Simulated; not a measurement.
# Neighbours in Ta₂Cd₂O₇, shell by shell

Ta₂Cd₂O₇ (space group Fd3̄m, No. 227), a = 10.359 Å. Cell and atoms were relaxed with PBEsol.

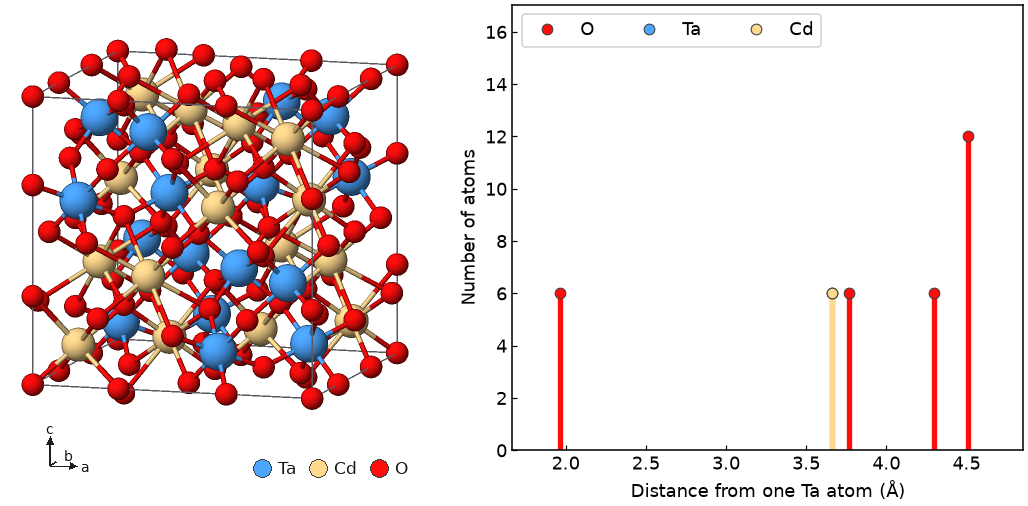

Counting outward from one Ta, the atoms come in shells: 6 O at 1.96 Å, 6 Ta at 3.66 Å, 6 Cd at 3.66 Å and 6 O at 3.77 Å. These are the distances at which a pair distribution function of the crystal peaks. The nearest other Ta atoms lie 3.66 Å away, 1.87 times as far as the first shell.

| distance (Å) | element | atoms |
| --- | --- | --- |
| 1.962 | O | 6 |
| 3.663 | Ta | 6 |
| 3.663 | Cd | 6 |
| 3.769 | O | 6 |
| 4.295 | O | 6 |
| 4.508 | O | 12 |

Cost of the run (cell relaxation, PBEsol, Ta2Cd2O7, 22 atoms, k-mesh 4×4×4, cutoff 1387.8 eV): 87 s of wall time on 8 threads of Arm Neoverse V2, shared host.
